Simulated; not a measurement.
# C2H3NO2: single-point calculation

System: C2H3NO2.
Method: RKS SPW92 (LDA)/def2-SVP.

The geometry is a complex of two molecules. The geometry comes from this level: PBE0-D4/def2-TZVP.

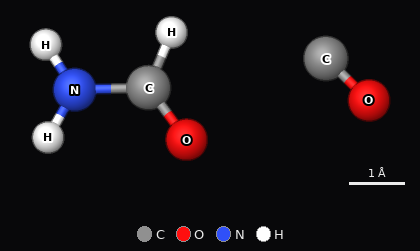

**Figure 1.** The structure (ball-and-stick view, seen at an oblique angle).

**The input**
```yaml
crystal:
  periodic: [false, false, false]
  atoms:
    - {symbol: C, position_ang: [0.538883, -0.129351, -2.808965]}
    - {symbol: O, position_ang: [-0.195648, -0.447438, -3.597334]}
    - {symbol: N, position_ang: [-0.088394, 0.160591, 1.755896]}
    - {symbol: C, position_ang: [-0.029838, 0.034145, 0.414219]}
    - {symbol: O, position_ang: [-0.945286, -0.333131, -0.283525]}
    - {symbol: H, position_ang: [-0.944767, -0.060441, 2.235653]}
    - {symbol: H, position_ang: [0.706184, 0.471070, 2.283966]}
    - {symbol: H, position_ang: [0.958969, 0.304555, -0.000010]}
basis:
  gaussian: {orbitals: def2-SVP}
hamiltonian: {xc: lda}
```

Run on 4 threads of Arm Neoverse V1, 23 GiB of memory available, shared host.

Launch command:
```bash
dft run in.yaml --threads 4 --pin off --events-out ev --progress --plain --max-ram 9574MiB
```

**Log**
```
Functional definition: SPW92
  name "SPW92"
  cite "Dirac, Proc. Camb. Phil. Soc. 26, 376 (1930) doi:10.1017/S0305004100016108"
  cite "Slater, Phys. Rev. 81, 385 (1951) doi:10.1103/PhysRev.81.385"
  cite "Perdew & Wang, Phys. Rev. B 45, 13244 (1992) doi:10.1103/PhysRevB.45.13244"
  exchange = slater_x
  correlation = pw_c
948 factors; their error is unknown
mean field evaluation 1: about -7631.4111 eV, gradient 6.5e1 eV
mean field evaluation 2: about -7607.8653 eV, gradient 1.3e2 eV
mean field evaluation 4: about -7639.5091 eV, gradient 1.0e1 eV
mean field evaluation 8: about -7639.7289 eV, gradient 1.7e-1 eV
mean field evaluation 16: about -7639.6890 eV, gradient 3.8e-4 eV
mean field -7639.68897549 eV, -280.7533914822 hartree, gradient 3.5e-5 eV, S^2 0.000000; 0 other end points of the search recorded, 0 dependent functions left out
reference -7639.68900162 eV, -280.7533924423 hartree; 19, 19 occupied and 66, 66 virtual orbitals, 948 factors
Total energy: -7639.68900162 eV, -280.7533924423 hartree
```

**Results in brief**

| quantity | value |
| --- | --- |
| outcome | converged |
| total energy | −7639.6890 eV |
| SCF solution under orbital rotations | stable |
| peak memory | 0.46 GiB |

Timing: the run behind this (8 atoms in its input) took 0.35 s of wall time on 4 threads of Arm Neoverse V1. The machine was shared, and the program was a development build.
